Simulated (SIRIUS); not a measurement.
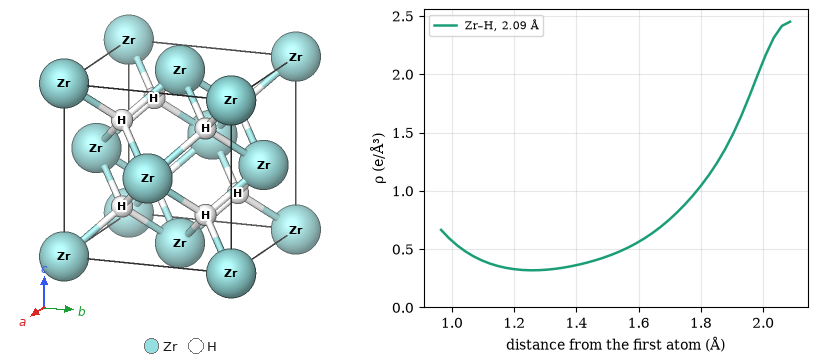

The picture shows: ZrH₂. Total electron density along straight lines between neighbouring atoms. The curves leave out the atomic cores. The structure is drawn too.

Space group Fm-3m; a structure from a database of computed crystals, not necessarily the ambient phase.

The calculation used SIRIUS Kohn-Sham DFT of a periodic cell, PBE, all-electron FP-LAPW in SIRIUS.

The calculation treats all electrons.

```
Zr H
1.0
     4.81845    0.00000    0.00000
     0.00000    4.81845    0.00000
     0.00000    0.00000    4.81845
Zr H
4 8
Direct
  0.00000 0.00000 0.00000
  0.50000 0.50000 0.00000
  0.50000 0.00000 0.50000
  0.00000 0.50000 0.50000
  0.25000 0.25000 0.25000
  0.75000 0.75000 0.25000
  0.75000 0.25000 0.75000
  0.25000 0.75000 0.75000
  0.75000 0.25000 0.25000
  0.25000 0.75000 0.25000
  0.25000 0.25000 0.75000
  0.75000 0.75000 0.75000
```

Q: What can be read from the curves?

A: Zr–H (2.09 Å): the density is about 0.48 e/Å³ at the midpoint.

Time and hardware: the PBE single point behind this (3 atoms in its input) took 41 s of wall time on one thread of Arm Neoverse V2. The host was shared with other jobs.
